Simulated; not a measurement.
# CdS (Greenockite, P6_3mc): mode 7 A1 against volume, fitted and tested on a withheld row

The database entry behind the starting cell differs from later determinations by our own check (about 0.35 % long), so it need not match the best structure at ambient conditions.

System: CdS (Greenockite, P6_3mc), 2 S and 2 Cd in the cell. From the study “Phonons of CdS (Greenockite, P6_3mc) against volume”.

Method: DFT LDA, scalar-relativistic, plane waves, PAW; PAW set soft_1. Settings shared by all rows: cutoff 420 eV. With the field response the log warns that the k mesh is coarse for the force constants too, so the frequencies are to be taken as unconverged. These are harmonic frequencies at zero temperature: anharmonic shifts, linewidths and thermal expansion are left out. The PAW files were made for PBE; the program adapts parts of them to the functional of the run, but their partial waves stay those of PBE, an approximation that was not tested in this session. Only the zone centre was solved, so an instability at another wavevector cannot show here.

Without the LO-TO term; each mode is tracked from rest by its pattern, and modes that stay within 0.3 cm⁻¹ of each other stand once; shape and atoms are relaxed in each cell where symmetry leaves them free.

The table, with one value held back:

| volume (Å³/atom) | mode 7 A1 (cm⁻¹) |
| --- | --- |
| 21.469 | 292.41 |
| 21.946 | 280.80 |
| 22.423 | 269.94 |
| 22.9 | 259.68 |
| 23.377 | 249.90 |
| 23.616 | ? |
| 23.854 | 240.57 |
| 24.331 | 231.60 |
| 24.808 | 223.11 |
| 25.286 | 214.70 |

What mode 7 A1 should the row at volume = 23.616 Å³/atom hold? Fit a suitable law to the other rows.

**Law.** A mode obeys ln ω = const − γ ln V where its Grüneisen parameter γ is constant; over this range γ drifts, so a cubic in u = ln(V/23.616) is fitted. In symbols, ln ω = c0 + c1 u + c2 u² + c3 u³, with mode 7 A1 in cm⁻¹.

**Fit.** Least squares on 9 rows gives c0 = 5.502, c1 = -1.8808, c2 = -0.66599 and c3 = -3.3975.

| volume (Å³/atom) | ln ω | computed | fit | computed − fit |
| --- | --- | --- | --- | --- |
| 21.469 | 5.6782 | 292.41 | 292.411 | -0.001 |
| 21.946 | 5.6376 | 280.80 | 280.815 | -0.015 |
| 22.423 | 5.5982 | 269.94 | 269.934 | 0.006 |
| 22.9 | 5.5595 | 259.68 | 259.660 | 0.020 |
| 23.377 | 5.5211 | 249.90 | 249.901 | -0.001 |
| 23.854 | 5.4830 | 240.57 | 240.584 | -0.014 |
| 24.331 | 5.4450 | 231.60 | 231.648 | -0.048 |
| 24.808 | 5.4077 | 223.11 | 223.043 | 0.067 |
| 25.286 | 5.3692 | 214.70 | 214.712 | -0.012 |

At u = 0 the slope gives γ = −c1 = 1.88, and γ changes by −2 c2 = 1.33 per unit of ln V.

**Prediction.** At volume = 23.616 Å³/atom, the fit gives ln ω = 5.5020, so the law predicts 245.182 cm⁻¹. The computed value is 245.15 cm⁻¹, 0.032 below the prediction (under 0.1 % of it). The row lies between fitted rows, so this is an interpolation.

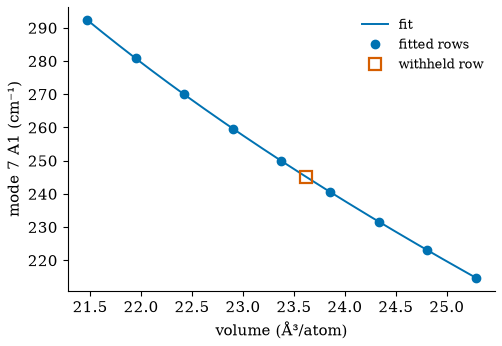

The rows, the fitted law and the withheld row.

Measured cost of this study's runs, whether or not they are used above (LDA, CdS, 4 atoms, cutoff 420 eV), all on 4 threads of Intel Xeon 6975P-C (Granite Rapids), shared host:

| run | k-mesh | runs | wall time |
| --- | --- | --- | --- |
| cell relaxation | 9×9×4 | 1 | 5.4 s |
| cell relaxation | 15×15×8 | 10 | 8.6 to 21 s each |
| DFPT phonons and Raman tensors | 15×15×8 | 1 | 9.5 min |
| DFPT phonons | 15×15×8 | 9 | 2.9 to 3.7 min each |

[Hosts, paths, dates, database ids (printed as entryN), source tags and the programs' standing remarks are cut or masked in the printed files.]
